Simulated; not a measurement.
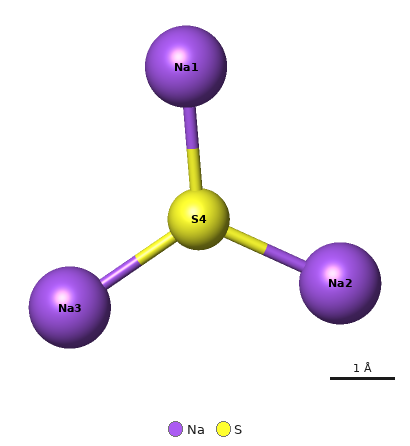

The structure (ball-and-stick view, seen at a tilt; atoms are numbered from 1 in the order of the input). Sticks mark near contacts. Bond lengths as drawn: Na–S 2.49 Å.

Run report: Na₃S (charge +1), single-point calculation

System: Na₃S, charge +1.
Method: RKS PBE0-D4/def2-SVP.

The geometry comes from this level: PBE0-D4/def2-TZVP.

Input
```yaml
crystal:
  periodic: [false, false, false]
  atoms:
    - {symbol: Na, position_ang: [2.258044, 0.643842, -0.812555]}
    - {symbol: Na, position_ang: [-1.307238, -1.735086, -1.208845]}
    - {symbol: Na, position_ang: [-0.948661, 1.089133, 2.023198]}
    - {symbol: S, position_ang: [-0.002135, 0.002111, -0.001788]}
basis:
  gaussian: {orbitals: def2-SVP, initial_orbitals: start.molden}
total_charge: 1
hamiltonian: {xc: pbe0, dispersion: d4}
output: {orbitals: {seedname: orbitals}}
```

Machine: 4 threads of AMD EPYC, 15 GiB of memory available, shared host.

Run as:
```bash
dft run in.yaml --threads 4 --pin off --events-out ev --progress --plain --max-ram 3916MiB
```

What the program printed
```
Functional definition: PBE0
  name "PBE0"
  cite "Adamo & Barone, J. Chem. Phys. 110, 6158 (1999) doi:10.1063/1.478522"
  cite "Perdew, Burke & Ernzerhof, Phys. Rev. Lett. 77, 3865 (1996) doi:10.1103/PhysRevLett.77.3865"
  parent pbe
  parameter a = 0.25
  parameter kappa = 0.804
  parameter beta = 0.06672455060314922
  exchange = (1 - a)*pbe_x(kappa = kappa, mu = beta*pi^2/3) + a*exact_x
  correlation = pbe_c(beta = beta)
563 factors; integrals over basis functions are off by at most 3.1e-4 eV
mean field evaluation 1: about -24062.4308 eV, gradient 2.1e0 eV
mean field evaluation 2: about -24062.4439 eV, gradient 1.4e-2 eV
mean field evaluation 4: about -24062.4836 eV, gradient 2.5e-4 eV
mean field evaluation 8: about -24052.4799 eV, gradient 5.3e1 eV
mean field evaluation 16: about -24062.4836 eV, gradient 8.1e-3 eV
mean field -24062.48363855 eV, -884.2799635795 hartree, gradient 1.1e-5 eV, S^2 0.000000; 1 other end points of the search recorded, 0 dependent functions left out
reference -24062.48368468 eV, -884.2799652747 hartree; 24, 24 occupied and 39, 39 virtual orbitals, 563 factors
Total energy: -24062.55356993 eV, -884.2825335103 hartree
```

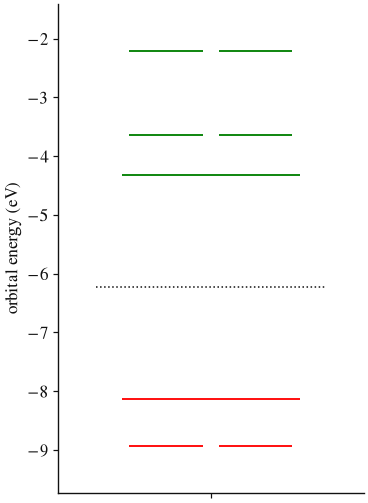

Orbital energies near the frontier; the dotted line parts filled from empty levels, and levels within 0.02 eV of each other stand side by side. Highest filled −8.13 eV, lowest empty −4.33 eV, 3.80 eV apart.

Key numbers

- outcome: converged
- total energy: −24062.5536 eV
- mean-field energy: −24062.4837 eV
- dispersion energy: −0.0699 eV
- SCF solution under orbital rotations: stable
- HOMO: −8.13 eV
- LUMO: −4.33 eV
- peak memory: 0.13 GiB

The run behind this (4 atoms in its input) took 0.4 s of wall time on 4 threads of AMD EPYC 9R45. The machine was shared with other jobs. The program was a development build.
